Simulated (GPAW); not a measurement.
# Near-edge structure at the Al K edge of AlN (P6_3mc)

Aim: the dependence of the Al K near-edge features of AlN (P6_3mc) on volume.

Method: X-ray absorption from dipole matrix elements to empty bands, plane-wave PAW PBE, in GPAW 26.7.0.

The database entry behind the starting cell differs from later determinations by our own check (inner coordinate u about 0.002 short), so it need not match the best structure at ambient conditions.

## 1. The structure

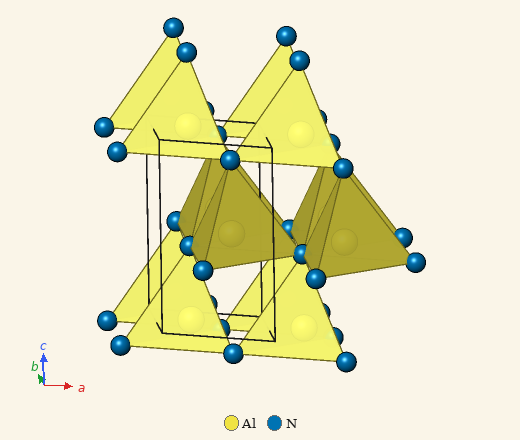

The starting structure, seen slightly off an axis (aluminium yellow, nitrogen blue). 2×2×1 cells are drawn. Some periodic images of atoms are drawn too.

Structure file:

```cif
data_structure
_symmetry_space_group_name_H-M 'P6_3mc'
_symmetry_Int_Tables_number 186
_cell_length_a 3.1130
_cell_length_b 3.1130
_cell_length_c 4.9810
_cell_angle_alpha 90.000
_cell_angle_beta 90.000
_cell_angle_gamma 120.000
_cell_volume 41.80
loop_
_atom_site_label
_atom_site_type_symbol
_atom_site_symmetry_multiplicity
_atom_site_Wyckoff_symbol
_atom_site_fract_x
_atom_site_fract_y
_atom_site_fract_z
_atom_site_occupancy
Al1 Al 2 b 0.66667 0.33333 0.50000 1
N1 N 2 b 0.66667 0.33333 0.88000 1
```

## 2. Ground state of the crystal

The ground state comes first: it tells whether the system has a gap, which decides how the excited electron is treated.

scf.py

```python
import numpy as np
from ase import Atoms
from ase.parallel import parprint, paropen
from gpaw import GPAW, PW, FermiDirac, Mixer, MixerDif, setup_paths
from gpaw.test import gen
setup_paths.insert(0, '.')
gen('Al', name='nch1s', xcname='PBE', corehole=(1, 0, 0), write_xml=True)
from gpaw.mpi import world
world.barrier()

atoms = Atoms('Al2N2',
    cell=[[3.113, 0, 0],
     [-1.5565, 2.69593708, 0],
     [0, 0, 4.981]],
    scaled_positions=[[0.66666667, 0.33333333, 0.5],
     [0.33333333, 0.66666667, 0],
     [0.66666667, 0.33333333, 0.88],
     [0.33333333, 0.66666667, 0.38]],
    pbc=True)
atoms.calc = calc = GPAW(legacy_gpaw=True, mode=PW(500, force_complex_dtype=True), xc='PBE', setups={0: 'nch1s'},
    kpts={'size': (9, 9, 5), 'gamma': True}, occupations=FermiDirac(0.05),
    charge=0, mixer=Mixer(0.1, 5, 50), maxiter=150,
    convergence={'density': 0.0001, 'eigenstates': 1e-6}, txt='scf.txt')
energy = atoms.get_potential_energy() + calc.get_reference_energy()
ef = calc.get_fermi_level()
out = dict(energy=energy, fermi=ef, forces=atoms.get_forces().tolist())
parprint(f'all-electron energy {energy:.4f} eV, Fermi level {ef:.4f} eV')
ev = np.array([[calc.get_eigenvalues(k, s) for k in range(len(calc.get_ibz_k_points()))] for s in range(calc.get_number_of_spins())])
out['homo'], out['lumo'], out['counts'] = ev[ev < ef].max(), ev[ev > ef].min(), sorted(set((ev < ef).sum((0, 2)).tolist()))
out['filled'] = (ev[:, 0] < ef).sum(1).tolist()
import json
with paropen('out.json', 'w') as f:
    json.dump(out, f)
```

The run is started by

```sh
OMP_NUM_THREADS=1 mpirun -n 4 gpaw python scf.py
```

Numbers of over 12 decimals in the logs are rounded to 6 here.

What it wrote:

```text
Input parameters:
  convergence: {density: 0.0001,
                eigenstates: 1e-06}
  kpts: {gamma: True,
         size: (9, 9, 5)}
  maxiter: 150
  mixer: {backend: pulay,
          beta: 0.1,
          method: separate,
          nmaxold: 5,
          weight: 50}
  mode: {ecut: 500.0,
         force_complex_dtype: True,
         name: pw}
  occupations: {fixmagmom: False,
                name: fermi-dirac,
                width: 0.05}
  setups: {0: nch1s}
  xc: PBE

Initialize ...

[... PAW data sets ...]

Reference energy: -16170.289753  # eV

Spin-paired calculation

[... convergence settings ...]
Symmetries present (total): 4
  [... symmetry matrices ...]

405 k-points: 9 x 9 x 5 Monkhorst-Pack grid
73 k-points in the irreducible part of the Brillouin zone
       k-points in crystal coordinates                weights
   0:     0.00000000    0.00000000    0.00000000          1/405
   1:     0.00000000    0.00000000    0.20000000          2/405
   2:     0.00000000    0.00000000    0.40000000          2/405
   3:     0.11111111    0.00000000   -0.40000000          6/405
   4:     0.11111111    0.00000000   -0.20000000          6/405
   5:     0.11111111    0.00000000    0.00000000          6/405
   6:     0.11111111    0.00000000    0.20000000          6/405
   7:     0.11111111    0.00000000    0.40000000          6/405
   8:     0.11111111    0.11111111    0.00000000          6/405
   9:     0.11111111    0.11111111    0.20000000          8/405
          ...
  72:     0.44444444    0.44444444    0.40000000          4/405

Wave functions: Plane wave expansion
  Cutoff energy: 500.000 eV
  Number of coefficients (min, max): 1050, 1087
  Pulay-stress correction: 0.000000 eV/Ang^3 (de/decut=0.000000)
  Using FFTW library
  Wavefunction extrapolation:
    Improved wavefunction reuse through dual PAW basis

Occupation numbers: Fermi-Dirac:
  width: 0.0500  # eV

Eigensolver
   Davidson(niter=2)

Densities:
  Coarse grid: 18*18*27 grid
  Fine grid: 36*36*54 grid
  Total Charge: 0.000000

Density mixing:
  Method: separate
  Backend: pulay
  Linear mixing parameter: 0.1
  old densities: 5
  Width of damping distribution: 1.1
  Damping of long wavelength oscillations: 50

[... Hamiltonian set-up ...]
Number of atoms: 4
Number of atomic orbitals: 16
Number of bands in calculation: 14
Number of valence electrons: 16
Bands to converge: occupied

... initialized

Initializing position-dependent things.

Density initialized from atomic densities
Creating initial wave functions:
  14 bands from LCAO basis set

           N

           Al
        N

        Al

Atomic positions and initial magnetic moments

Positions:
   0 Al     1.556500    0.898646    2.490500    ( 0.0000,  0.0000,  0.0000)
   1 Al    -0.000000    1.797291    0.000000    ( 0.0000,  0.0000,  0.0000)
   2 N      1.556500    0.898646    4.383280    ( 0.0000,  0.0000,  0.0000)
   3 N     -0.000000    1.797291    1.892780    ( 0.0000,  0.0000,  0.0000)

Unit cell:
           periodic     x           y           z      points  spacing
  1. axis:    yes    3.113000    0.000000    0.000000    18     0.1498
  2. axis:    yes   -1.556500    2.695937    0.000000    18     0.1498
  3. axis:    yes    0.000000    0.000000    4.981000    27     0.1845

  Lengths:   3.113000   3.113000   4.981000
  Angles:   90.000000  90.000000 120.000000

Effective grid spacing dv^(1/3) = 0.1684

iter:   1   -32.154206
iter:   2   -30.403638   -1.31  -0.56
iter:   3   -28.488007   -0.75  -0.67
iter:   4   -28.555750   -1.45  -1.07
iter:   5   -28.522440   -2.28  -1.42
iter:   6   -28.518391   -3.61  -2.17
iter:   7   -28.518106c  -4.39  -2.48
iter:   8   -28.517989c  -4.83  -2.91
iter:   9   -28.517981c  -6.80c -3.69
iter:  10   -28.517974c  -6.80c -3.81
iter:  11   -28.517975c  -7.13c -4.02c

Converged after 11 iterations.

Dipole moment: (0.000035, -0.000105, 1.572067) |e|*Ang

Energy contributions relative to reference atoms: (reference = -16170.289753)

Kinetic:        +27.922797
Potential:      -22.246243
External:        +0.000000
XC:             -34.060283
Entropy (-ST):   -0.000000
Local:           -0.134246
SIC:             +0.000000
--------------------------
Free energy:    -28.517975
Extrapolated:   -28.517975

Showing only first 2 kpts
 Kpt  Band  Eigenvalues  Occupancy
  0     6      5.99614    2.00000
  0     7      6.16420    2.00000
  0     8     10.29979    0.00000
  0     9     12.78013    0.00000

  1     6      5.90612    2.00000
  1     7      5.93709    2.00000
  1     8     10.98395    0.00000
  1     9     12.87025    0.00000

Fermi level: 7.30350

Gap: 4.136 eV
Transition (v -> c):
  (s=0, k=0, n=7, [0.00, 0.00, 0.00]) -> (s=0, k=0, n=8, [0.00, 0.00, 0.00])
No difference between direct/indirect transitions

Forces in eV/Ang:
  0 Al    0.00000    0.37162   -0.13381
  1 Al   -0.00000   -0.37885   -0.13371
  2 N     0.00000    0.01167    0.14731
  3 N     0.00000   -0.00930    0.12449
Scalar-relativistic atomic PBE calculation for Al (Aluminium, Z=13)
Core hole in 1s state (1s occupation: 2.0)
450 radial gridpoints.
|------------------------------------------------|
|------------------------------------------------|
[... the atom generator's iteration count ...]

Energy contributions:
-------------------------
Kinetic:     +243.092050
XC:           -18.430760
Potential:   -467.332630
-------------------------
Total:       -242.671339

state      eigenvalue         ekin         rmax
-----------------------------------------------
1s^2.0 :   -55.527259    79.629143        0.078
2s^2.0 :    -3.974690    10.786763        0.497
2p^6.0 :    -2.559317     9.907530        0.429
3s^2.0 :    -0.284901     1.088737        2.087
3p^1.0 :    -0.099662     0.637585        2.639
-----------------------------------------------
(units: Bohr and Hartree)

Generating PAW setup
Kinetic energy of the core from tauc = 240.725374
Cutoffs:
rc(s)=2.050
rc(p)=2.050
rc(d)=2.050
rc(vbar)=1.845
rc(comp)=2.050
rc(nct)=2.050

Kinetic energy of the core states: 240.276991
Charge: 0.0
Core electrons: 10.0
Valence electrons: 3.0
Pseudo-core charge: 0.382292
Shape function alpha=2.380
Pseudo-electron charge 3.476789
state    eigenvalue         norm
--------------------------------
3s(2) :    -0.284901     1.047805
*s    :     0.715099
3p(1) :    -0.099662     0.998886
*p    :     0.900338
*d    :     0.000000
--------------------------------

Diagonalizing with gridspacing h=0.050

state   all-electron     PAW
-------------------------------
3s:      -0.284901    -0.284982
3p:      -0.099662    -0.099717
*d:                    0.026616
*f:                    0.063447
-------------------------------
all-electron energy -16198.8077 eV, Fermi level 7.3035 eV
```

Elapsed: 6 s, on 4 MPI ranks of AMD EPYC 9B45 (Zen 5), shared host; peak memory 0.18 GiB.

The mesh shows a gap of 4.14 eV, so the hole is first treated in a charged cell, without the excited electron.

## 3. Supercell without a hole, the energy reference

The photon energy needs a difference of total energies, so the cell and mesh of the coming hole run are first run without a hole.

scf.py, as its differences from that of step 2:

```diff
@@ -10,13 +10,25 @@
 
-atoms = Atoms('Al2N2',
-    cell=[[3.113, 0, 0],
-     [-1.5565, 2.69593708, 0],
-     [0, 0, 4.981]],
-    scaled_positions=[[0.66666667, 0.33333333, 0.5],
-     [0.33333333, 0.66666667, 0],
-     [0.66666667, 0.33333333, 0.88],
-     [0.33333333, 0.66666667, 0.38]],
+atoms = Atoms('Al8N8',
+    cell=[[-1.5565, -2.69593708, -4.981],
+     [1.5565, 2.69593708, -4.981],
+     [6.226, 0, 0]],
+    scaled_positions=[[0.58333333, 0.91666667, 0.16666667],
+     [0.08333333, 0.41666667, 0.16666667],
+     [0.58333333, 0.91666667, 0.66666667],
+     [0.08333333, 0.41666667, 0.66666667],
+     [0.66666667, 0.33333333, 0.83333333],
+     [0.16666667, 0.83333333, 0.83333333],
+     [0.66666667, 0.33333333, 0.33333333],
+     [0.16666667, 0.83333333, 0.33333333],
+     [0.39333333, 0.72666667, 0.16666667],
+     [0.89333333, 0.22666667, 0.16666667],
+     [0.39333333, 0.72666667, 0.66666667],
+     [0.89333333, 0.22666667, 0.66666667],
+     [0.47666667, 0.14333333, 0.83333333],
+     [0.97666667, 0.64333333, 0.83333333],
+     [0.47666667, 0.14333333, 0.33333333],
+     [0.97666667, 0.64333333, 0.33333333]],
     pbc=True)
 atoms.calc = calc = GPAW(legacy_gpaw=True, mode=PW(500, force_complex_dtype=True), xc='PBE', setups={0: 'nch1s'},
-    kpts={'size': (9, 9, 5), 'gamma': True}, occupations=FermiDirac(0.05),
+    kpts={'size': (4, 4, 4), 'gamma': True}, occupations=FermiDirac(0.02),
     charge=0, mixer=Mixer(0.1, 5, 50), maxiter=150,
```

What it wrote:

```text
Input parameters:
  convergence: {density: 0.0001,
                eigenstates: 1e-06}
  kpts: {gamma: True,
         size: (4, 4, 4)}
  maxiter: 150
  mixer: {backend: pulay,
          beta: 0.1,
          method: separate,
          nmaxold: 5,
          weight: 50}
  mode: {ecut: 500.0,
         force_complex_dtype: True,
         name: pw}
  occupations: {fixmagmom: False,
                name: fermi-dirac,
[...]
--------------------------------
3s(2) :    -0.284901     1.047805
*s    :     0.715099
3p(1) :    -0.099662     0.998886
*p    :     0.900338
*d    :     0.000000
--------------------------------

Diagonalizing with gridspacing h=0.050

state   all-electron     PAW
-------------------------------
3s:      -0.284901    -0.284982
3p:      -0.099662    -0.099717
*d:                    0.026616
*f:                    0.063447
-------------------------------
all-electron energy -64795.2347 eV, Fermi level 6.9433 eV
[key lines of the parts left out:]
Converged after 13 iterations.
Dipole moment: (2.765038, 4.789138, -13.236538) |e|*Ang
Free energy:   -114.076329
Fermi level: 6.94332
```

It took 20 s on 4 MPI ranks; peak memory 0.32 GiB; 79 s of CPU time.

Reference energy: -64795.235 eV with the cores included.

(Continued in part 2 of 4.)

[Banner, clock and machine lines of the logs are left out without a mark of their own.]

[Logs are printed without paths, hosts, clocks, repeated set-up lines and the standing remarks that a program may print on its own settings, such as how far it seeks lower states.]

[Hosts, paths, dates, database ids (printed as entryN), source tags and the programs' standing remarks are cut or masked in the printed files.]

[Lists of maxima count a maximum above −3 eV only where it reaches 4 % of the highest in the window and stands out from its surroundings by 2 % of it (1.5 % where it reaches 55 %); shoulders and weaker maxima are passed over, and of the rest the first, up to two pre-edge ones and the few strongest are named.]
